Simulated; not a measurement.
**SiNH₂+ (quintet): one geometry, many settings**

Aim: run SiNH₂+ (quintet) at one geometry under a spread of methods and options, and see what each costs and gives.

Method: the settings change from run to run; program: unnamed code, Gaussian basis.

24 further runs of the same task are left out: 10 that didn't finish, 14 set aside as unsound or not needed.

### Step 1. The geometry

The geometry is a PBE0/def2-TZVP stationary point (not a proven minimum) of the parent state, kept for this charge and spin.

4 atoms, charge 1, spin multiplicity 5.

Atoms are counted from 1 here; the program's logs count them from 0.

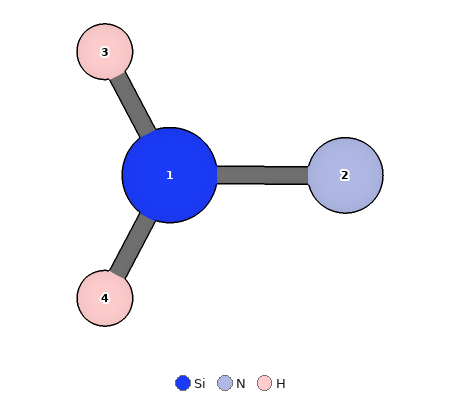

The geometry (silicon blue, nitrogen light blue, hydrogen pink); atoms are numbered from 1 in the order of the file.

### Step 2. HF/def2-SVP

File in.yaml:

```yaml
crystal:
  periodic: [false, false, false]
  atoms:
    - {symbol: Si, position_ang: [0.000000, 0.000000, 0.555774]}
    - {symbol: N, position_ang: [0.000000, 0.000000, -1.292740]}
    - {symbol: H, position_ang: [0.000000, 1.301958, 1.239079]}
    - {symbol: H, position_ang: [0.000000, -1.301958, 1.239079]}
basis:
  gaussian: {orbitals: def2-SVP}
total_charge: 1
magnetization: {spin_polarized: true, initial_magnetization: 4}
hamiltonian: {xc: hf}
output: {orbitals: {seedname: orbitals}}
```

On the command line:

```bash
$ dft run in.yaml --threads 1 --pin off --events-out ev --progress --plain --max-ram 2393MiB
```

The program printed:

```text
Functional definition: HF
  name "HF"
  cite "Fock, Z. Phys. 61, 126 (1930) doi:10.1007/BF01340294"
  parent pbe
  exchange = exact_x
  correlation = 0
410 factors; integrals over basis functions are off by at most 1.1e-3 eV
mean field evaluation 1: about -9356.5410 eV, gradient 9.8e0 eV
mean field evaluation 2: about -9356.5429 eV, gradient 9.8e0 eV
mean field evaluation 4: about -9358.1015 eV, gradient 2.2e0 eV
mean field evaluation 8: about -9358.2547 eV, gradient 1.4e-1 eV
mean field -9358.25515139 eV, -343.9095335604 hartree, gradient 1.1e-5 eV, S^2 6.022009; 0 other end points of the search recorded, 0 dependent functions left out
reference -9358.25515139 eV, -343.9095335604 hartree; 13, 9 occupied and 29, 33 virtual orbitals, 410 factors
Total energy: -9358.25515139 eV, -343.9095335604 hartree
```

Run time: 0.27 s. Hardware: 1 thread of Arm Neoverse V1, shared host.

From the report: ⟨S²⟩ of the determinant 6.022 (pure quintet: 6.00).

### Step 3. CCSD/STO-3G

in.yaml, as its differences from that of step 2:

```diff
@@ -8,6 +8,6 @@
 basis:
-  gaussian: {orbitals: def2-SVP}
+  gaussian: {orbitals: STO-3G}
 total_charge: 1
 magnetization: {spin_polarized: true, initial_magnetization: 4}
-hamiltonian: {xc: hf}
-output: {orbitals: {seedname: orbitals}}
+hamiltonian: {xc: {name: PBE0}}
+correlation: {method: ccsd, electrons: outside_noble_gas}
```

Same command.

The program printed (excerpt; [...] marks lines left out):

```text
Functional definition: PBE0
  name "PBE0"
  cite "Adamo & Barone, J. Chem. Phys. 110, 6158 (1999) doi:10.1063/1.478522"
  cite "Perdew, Burke & Ernzerhof, Phys. Rev. Lett. 77, 3865 (1996) doi:10.1103/PhysRevLett.77.3865"
  parent pbe
[...]
182 factors; integrals over basis functions are off by at most 3.2e-5 eV
[...]
mean field -9269.83577189 eV, -340.6601812967 hartree, gradient 2.1e-6 eV, S^2 6.002409; 0 other end points of the search recorded, 0 dependent functions left out
6 core orbitals not correlated: weight in the atoms' cores, before any rotation towards them, 0.999 or more for the frozen orbitals, at most 0.000 for the correlated occupied ones
reference -9254.95812114 eV, -340.1134377160 hartree; 7, 3 occupied and 3, 7 virtual orbitals, 182 factors
second order -1.01254696 eV of doubles, -0.15455806 eV of singles
cycle   1  -1.51608570 eV  change   -3.5e-1 eV  update   5.8e-2
[...]
cycle  10  -1.76583623 eV  change   -1.2e-6 eV  update   5.4e-6
Total energy: -9256.72395737 eV, -340.1783310006 hartree
```

Wall time 0.66 s (1 thread of Arm Neoverse V1, shared host).

From the report: ⟨S²⟩ of the determinant 6.002 (pure quintet: 6.00); correlation -1.7658 eV; T1 0.027; largest double amplitude 0.07. The orbitals are Kohn-Sham ones, so correlation energy and T1 don't compare with those on Hartree-Fock orbitals.

### Step 4. BCCD on UHF/cc-pVDZ

in.yaml, as its differences from that of step 3:

```diff
@@ -8,6 +8,5 @@
 basis:
-  gaussian: {orbitals: STO-3G}
+  gaussian: {orbitals: cc-pVDZ, fitting: {mean_field: def2-universal-jkfit}}
 total_charge: 1
 magnetization: {spin_polarized: true, initial_magnetization: 4}
-hamiltonian: {xc: {name: PBE0}}
-correlation: {method: ccsd, electrons: outside_noble_gas}
+correlation: {method: bccd, electrons: valence, diis_vectors: 12}
```

Same command.

The program printed (excerpt; [...] marks lines left out):

```text
Functional definition: HF
  name "HF"
  cite "Fock, Z. Phys. 61, 126 (1930) doi:10.1007/BF01340294"
  parent pbe
[...]
241 factors; integrals over basis functions are off by at most 3.5e-1 eV
[...]
mean field -9362.15966262 eV, -344.0530217016 hartree, gradient 2.5e-6 eV, S^2 6.020522; 4 other end points of the search recorded, 0 dependent functions left out
determinant -9362.15966262 eV, -344.0530217016 hartree, with singles and doubles -9367.12593183 eV, -344.2355287287 hartree
determinant -9359.60293928 eV, -343.9590638518 hartree, with singles and doubles -9364.71044185 eV, -344.1467611094 hartree
determinant -9358.93444395 eV, -343.9344971014 hartree, with singles and doubles -9364.55578505 eV, -344.1410775768 hartree
6 core orbitals not correlated: weight in the atoms' cores, before any rotation towards them, 1.000 or more for the frozen orbitals, at most 0.000 for the correlated occupied ones
reference -9362.15966262 eV, -344.0530217016 hartree; 7, 3 occupied and 29, 33 virtual orbitals, 241 factors
second order -3.89163001 eV of doubles, -0.00000000 eV of singles
cycle   1  -4.96337848 eV  change    2.9e-3 eV  update   7.0e-3
[...]
cycle   9  -4.95946142 eV  change    6.0e-6 eV  update   6.2e-6
Total energy: -9367.11912404 eV, -344.2352785470 hartree
```

It took 1.7 s on 1 thread of Arm Neoverse V1, shared host.

From the report: ⟨S²⟩ of the determinant 6.021 (pure quintet: 6.00); correlation -4.9595 eV; largest double amplitude 0.05.

### Step 5. CCSD(T) on UHF/6-31G*

in.yaml, as its differences from that of step 4:

```diff
@@ -8,5 +8,6 @@
 basis:
-  gaussian: {orbitals: cc-pVDZ, fitting: {mean_field: def2-universal-jkfit}}
+  gaussian: {orbitals: "6-31G*", point_charges: [{charge: -1.00, position_ang: [2.978, 0.910, -0.407]}]}
 total_charge: 1
 magnetization: {spin_polarized: true, initial_magnetization: 4}
-correlation: {method: bccd, electrons: valence, diis_vectors: 12}
+correlation: {method: ccsd_t, electrons: valence, diis_vectors: 4}
+output: {forces: true}
```

The command is unchanged.

The program printed (excerpt; [...] marks lines left out):

```text
Functional definition: HF
  name "HF"
  cite "Fock, Z. Phys. 61, 126 (1930) doi:10.1007/BF01340294"
  parent pbe
[...]
366 factors; integrals over basis functions are off by at most 9.4e-4 eV
[...]
mean field -9366.12497227 eV, -344.1987441434 hartree, gradient 5.5e-6 eV, S^2 6.014902; 2 other end points of the search recorded, 0 dependent functions left out
determinant -9366.12497227 eV, -344.1987441434 hartree, with singles and doubles -9370.58697552 eV, -344.3627197384 hartree
determinant -9363.54518046 eV, -344.1039385430 hartree, with singles and doubles -9368.11787881 eV, -344.2719821079 hartree
determinant -9362.66211515 eV, -344.0714864915 hartree, with singles and doubles -9367.89872497 eV, -344.2639283529 hartree
6 core orbitals not correlated: weight in the atoms' cores, before any rotation towards them, 1.000 or more for the frozen orbitals, at most 0.000 for the correlated occupied ones
reference -9366.12497227 eV, -344.1987441434 hartree; 7, 3 occupied and 25, 29 virtual orbitals, 366 factors
second order -3.46883578 eV of doubles, -0.00000000 eV of singles
cycle   1  -4.46143982 eV  change    5.6e-4 eV  update   1.4e-3
[...]
cycle  12  -4.46185034 eV  change    3.1e-7 eV  update   9.4e-7
perturbative correction -0.09263932 eV, -0.0034044323 hartree
[...]
Total energy: -9370.67946193 eV, -344.3661185512 hartree
Atom 0 at     0.000000     0.000000     0.555774 Å, force    -0.606698     0.377742     3.857637 eV/Å
Atom 1 at     0.000000     0.000000    -1.292740 Å, force     0.997643     0.124448    -2.806251 eV/Å
Atom 2 at     0.000000     1.301958     1.239079 Å, force     0.524761     0.362315    -0.541682 eV/Å
Atom 3 at     0.000000    -1.301958     1.239079 Å, force     0.530421    -0.420132    -0.600083 eV/Å
Dipole moment:     0.324249     0.057018    -0.253948 e Å
```

Wall time 2.9 s (1 thread of Arm Neoverse V1, shared host).

From the report: ⟨S²⟩ of the determinant 6.015 (pure quintet: 6.00); correlation -4.5545 eV; T1 0.027; largest double amplitude 0.05.

### Step 6. CASSCF(4,6)/def2-SVP

File in.yaml:

```yaml
crystal:
  periodic: [false, false, false]
  atoms:
    - {symbol: Si, position_ang: [0.000000, 0.000000, 0.555774]}
    - {symbol: N, position_ang: [0.000000, 0.000000, -1.292740]}
    - {symbol: H, position_ang: [0.000000, 1.301958, 1.239079]}
    - {symbol: H, position_ang: [0.000000, -1.301958, 1.239079]}
basis:
  gaussian: {orbitals: def2-SVP}
total_charge: 1
magnetization: {spin_polarized: false, initial_magnetization: 4}
hamiltonian: {pseudopotentials: {relativity: scalar}}
correlation: {active_space: {window: {electrons: 4, orbitals: 6}}}
output: {forces: true}
```

Same command.

The program printed (excerpt; [...] marks lines left out):

```text
Functional definition: HF
  name "HF"
  cite "Fock, Z. Phys. 61, 126 (1930) doi:10.1007/BF01340294"
  parent pbe
[...]
410 factors; integrals over basis functions are off by at most 1.1e-3 eV
[...]
mean field -9373.66098984 eV, -344.4756876810 hartree, gradient 2.5e-6 eV, S^2 6.000000; 7 other end points of the search recorded, 0 dependent functions left out
reference -9373.66098984 eV, -344.4756876810 hartree; 13, 9 occupied and 29, 33 virtual orbitals, 410 factors
state -9373.77564914 eV, -344.4799013324 hartree
[...]
Total energy: -9373.77564914 eV, -344.4799013324 hartree
Relativity: scalar
Atom 0 at     0.000000     0.000000     0.555774 Å, force    -0.000000    -0.000000     4.804637 eV/Å
Atom 1 at     0.000000     0.000000    -1.292740 Å, force     0.000000     0.000000    -2.945915 eV/Å
Atom 2 at     0.000000     1.301958     1.239079 Å, force     0.000000     0.092741    -0.929361 eV/Å
Atom 3 at     0.000000    -1.301958     1.239079 Å, force     0.000000    -0.092741    -0.929361 eV/Å
Dipole moment:     0.000000    -0.000000    -0.344558 e Å
```

Wall time 3.3 s (1 thread of Arm Neoverse V1, shared host).

From the report: 15 determinants; active occupations 1.00, 1.00, 1.00, 1.00, 0.00, 0.00.

### Step 7. HF/cc-pVDZ

in.yaml, as its differences from that of step 6:

```diff
@@ -8,7 +8,6 @@
 basis:
-  gaussian: {orbitals: def2-SVP}
+  gaussian: {orbitals: cc-pVDZ}
 total_charge: 1
 magnetization: {spin_polarized: false, initial_magnetization: 4}
-hamiltonian: {pseudopotentials: {relativity: scalar}}
-correlation: {active_space: {window: {electrons: 4, orbitals: 6}}}
-output: {forces: true}
+hamiltonian: {xc: hf}
+output: {forces: true, orbitals: {seedname: orbitals}}
```

The command is unchanged.

The program printed (excerpt; [...] marks lines left out):

```text
Functional definition: HF
  name "HF"
  cite "Fock, Z. Phys. 61, 126 (1930) doi:10.1007/BF01340294"
  parent pbe
[...]
405 factors; integrals over basis functions are off by at most 1.1e-3 eV
[...]
mean field -9361.99272608 eV, -344.0468868968 hartree, gradient 2.6e-5 eV, S^2 6.000000; 2 other end points of the search recorded, 0 dependent functions left out
[...]
reference -9361.99272608 eV, -344.0468868968 hartree; 13, 9 occupied and 29, 33 virtual orbitals, 405 factors
Total energy: -9361.99272608 eV, -344.0468868968 hartree
Atom 0 at     0.000000     0.000000     0.555774 Å, force    -0.000000     0.000000     5.023525 eV/Å
Atom 1 at     0.000000     0.000000    -1.292740 Å, force     0.000000    -0.000000    -3.248401 eV/Å
Atom 2 at     0.000000     1.301958     1.239079 Å, force     0.000000     0.197839    -0.887562 eV/Å
Atom 3 at     0.000000    -1.301958     1.239079 Å, force     0.000000    -0.197839    -0.887562 eV/Å
Dipole moment:    -0.000000     0.000000    -0.326555 e Å
```

It took 0.67 s on 1 thread of Arm Neoverse V1, shared host.

### Step 8. CISDTQ/STO-3G

in.yaml, as its differences from that of step 7:

```diff
@@ -8,6 +8,5 @@
 basis:
-  gaussian: {orbitals: cc-pVDZ}
+  gaussian: {orbitals: STO-3G}
 total_charge: 1
 magnetization: {spin_polarized: false, initial_magnetization: 4}
-hamiltonian: {xc: hf}
-output: {forces: true, orbitals: {seedname: orbitals}}
+correlation: {active_space: {ras: {orbitals: [3, 4, 3], electrons: 10, max_holes: 4, max_particles: 4}, fixed_orbitals: true}}
```

Same command.

The program printed:

```text
Functional definition: HF
  name "HF"
  cite "Fock, Z. Phys. 61, 126 (1930) doi:10.1007/BF01340294"
  parent pbe
  exchange = exact_x
  correlation = 0
182 factors; integrals over basis functions are off by at most 3.2e-5 eV
mean field evaluation 1: about -9253.2241 eV, gradient 9.2e0 eV
mean field evaluation 2: about -9253.2427 eV, gradient 9.2e0 eV
mean field evaluation 4: about -9255.1562 eV, gradient 1.8e0 eV
mean field evaluation 8: about -9255.2101 eV, gradient 4.6e-4 eV
mean field -9255.20965451 eV, -340.1226813968 hartree, gradient 2.2e-6 eV, S^2 6.000000; 0 other end points of the search recorded, 0 dependent functions left out
reference -9255.20965451 eV, -340.1226813968 hartree; 13, 9 occupied and 3, 7 virtual orbitals, 182 factors
state -9256.79506357 eV, -340.1809441053 hartree
Total energy: -9256.79506357 eV, -340.1809441053 hartree
```

Run time: 0.67 s. Hardware: 1 thread of Arm Neoverse V1, shared host.

From the report: 3,283 determinants.

### Step 9. MP2 on UHF/def2-mTZVP

File in.yaml:

```yaml
crystal:
  periodic: [false, false, false]
  atoms:
    - {symbol: Si, position_ang: [0.000000, 0.000000, 0.555774]}
    - {symbol: N, position_ang: [0.000000, 0.000000, -1.292740]}
    - {symbol: H, position_ang: [0.000000, 1.301958, 1.239079]}
    - {symbol: H, position_ang: [0.000000, -1.301958, 1.239079]}
basis:
  gaussian: {orbitals: def2-mTZVP}
total_charge: 1
magnetization: {spin_polarized: true, initial_magnetization: 4}
correlation: {method: mp2, electrons: all}
scf: {lower_state_search: full}
output: {forces: true}
```

The command is unchanged.

The program printed (excerpt; [...] marks lines left out):

```text
Functional definition: HF
  name "HF"
  cite "Fock, Z. Phys. 61, 126 (1930) doi:10.1007/BF01340294"
  parent pbe
[...]
408 factors; integrals over basis functions are off by at most 1.4e-3 eV
[...]
mean field -9362.56518899 eV, -344.0679245208 hartree, gradient 1.4e-6 eV, S^2 6.022399; 7 other end points of the search recorded, 0 dependent functions left out
reference -9362.56518899 eV, -344.0679245208 hartree; 13, 9 occupied and 34, 38 virtual orbitals, 408 factors
second order -5.03368441 eV of doubles, -0.00000000 eV of singles
[...]
Total energy: -9367.59887340 eV, -344.2529090110 hartree
Atom 0 at     0.000000     0.000000     0.555774 Å, force    -0.000000     0.000000     4.363746 eV/Å
Atom 1 at     0.000000     0.000000    -1.292740 Å, force    -0.000000     0.000000    -2.708128 eV/Å
Atom 2 at     0.000000     1.301958     1.239079 Å, force     0.000000     0.234072    -0.827809 eV/Å
Atom 3 at     0.000000    -1.301958     1.239079 Å, force     0.000000    -0.234072    -0.827809 eV/Å
Dipole moment:     0.000000    -0.000000    -0.258920 e Å
```

Wall time 1.8 s (1 thread of Arm Neoverse V1, shared host).

From the report: ⟨S²⟩ of the determinant 6.022 (pure quintet: 6.00).

### Step 10. BCCD on ROHF/cc-pVDZ

in.yaml, as its differences from that of step 9:

```diff
@@ -8,7 +8,7 @@
 basis:
-  gaussian: {orbitals: def2-mTZVP}
+  gaussian: {orbitals: cc-pVDZ}
 total_charge: 1
-magnetization: {spin_polarized: true, initial_magnetization: 4}
-correlation: {method: mp2, electrons: all}
-scf: {lower_state_search: full}
+magnetization: {spin_polarized: false, initial_magnetization: 4}
+correlation: {method: bccd, electrons: outside_noble_gas}
+accuracy: high
 output: {forces: true}
```

Same command.

The program printed (excerpt; [...] marks lines left out):

```text
Functional definition: HF
  name "HF"
  cite "Fock, Z. Phys. 61, 126 (1930) doi:10.1007/BF01340294"
  parent pbe
[...]
886 factors; integrals over basis functions are off by at most 3.6e-9 eV
[...]
mean field -9361.99279695 eV, -344.0468895012 hartree, gradient 2.6e-8 eV, S^2 6.000000; 9 other end points of the search recorded, 0 dependent functions left out
[...]
determinant -9361.99279695 eV, -344.0468895012 hartree, with singles and doubles -9367.12326721 eV, -344.2354308057 hartree
determinant -9359.45899152 eV, -343.9537738690 hartree, with singles and doubles -9364.70563408 eV, -344.1465844268 hartree
determinant -9358.55787074 eV, -343.9206582912 hartree, with singles and doubles -9364.54814565 eV, -344.1407968338 hartree
determinant -9355.88661677 eV, -343.8224915186 hartree, with singles and doubles -9361.96383760 eV, -344.0458252649 hartree
6 core orbitals not correlated: weight in the atoms' cores, before any rotation towards them, 1.000 or more for the frozen orbitals, at most 0.000 for the correlated occupied ones
reference -9361.99279695 eV, -344.0468895012 hartree; 7, 3 occupied and 29, 33 virtual orbitals, 886 factors
second order -3.96740212 eV of doubles, -0.09880491 eV of singles
cycle   1  -5.12903496 eV  change    1.4e-3 eV  update   6.6e-3
[...]
cycle  20  -5.12559675 eV  change  -3.0e-11 eV  update   1.0e-9
[...]
Total energy: -9367.11839369 eV, -344.2352517073 hartree
Atom 0 at     0.000000     0.000000     0.555774 Å, force     0.000000     0.000000     4.580618 eV/Å
Atom 1 at     0.000000     0.000000    -1.292740 Å, force    -0.000000    -0.000000    -3.276428 eV/Å
Atom 2 at     0.000000     1.301958     1.239079 Å, force    -0.000000     0.511635    -0.652095 eV/Å
Atom 3 at     0.000000    -1.301958     1.239079 Å, force    -0.000000    -0.511635    -0.652095 eV/Å
Dipole moment:     0.000000    -0.000000    -0.220236 e Å
```

Run time: 12 s. Hardware: 1 thread of Arm Neoverse V1, shared host.

From the report: correlation -5.1256 eV; largest double amplitude 0.05.

### Step 11. The runs in one table

Where basis and cores are those of an earlier UCCSDT(Q)/cc-pVDZ run (-9367.2704 eV), and the state is the same kind, the miss against it is given.

| level | correlated | functions | energy (eV) | from UCCSDT(Q) (meV) | time |
| --- | --- | --- | --- | --- | --- |
| HF/def2-SVP |  | 42 | -9358.2552 |  | 0.27 s |
| CCSD/STO-3G (on PBE0 orbitals) | outside noble gas | 16 | -9256.7240 |  | 0.66 s |
| BCCD on UHF/cc-pVDZ | valence | 42 | -9367.1191 | 151.2 | 1.7 s |
| CCSD(T) on UHF/6-31G* (beside a point charge) | valence | 38 | -9370.6795 |  | 2.9 s |
| CASSCF(4,6)/def2-SVP (relativity set) |  | 42 | -9373.7756 |  | 3.3 s |
| HF/cc-pVDZ |  | 42 | -9361.9927 | 5277.6 | 0.67 s |
| CISDTQ/STO-3G | outside noble gas | 16 | -9256.7951 |  | 0.67 s |
| MP2 on UHF/def2-mTZVP | all | 47 | -9367.5989 |  | 1.8 s |
| BCCD on ROHF/cc-pVDZ | outside noble gas | 42 | -9367.1184 | 152.0 | 12 s |

### Step 12. Summary of results

| quantity | value |
| --- | --- |
| runs | 9 |
| quickest | HF/def2-SVP, 0.27 s |
| slowest | BCCD on ROHF/cc-pVDZ, 12 s |

What this shows: Total energies in different bases, with other cores or another treatment of relativity can't be set against each other. BCCD on ROHF/cc-pVDZ took 43 times as long as HF/def2-SVP; the jobs differ in more than the method. Among the correlated runs with a miss given, it spans +151 to +152 meV. Hartree-Fock, CASSCF and CASCI lack dynamic correlation by design.
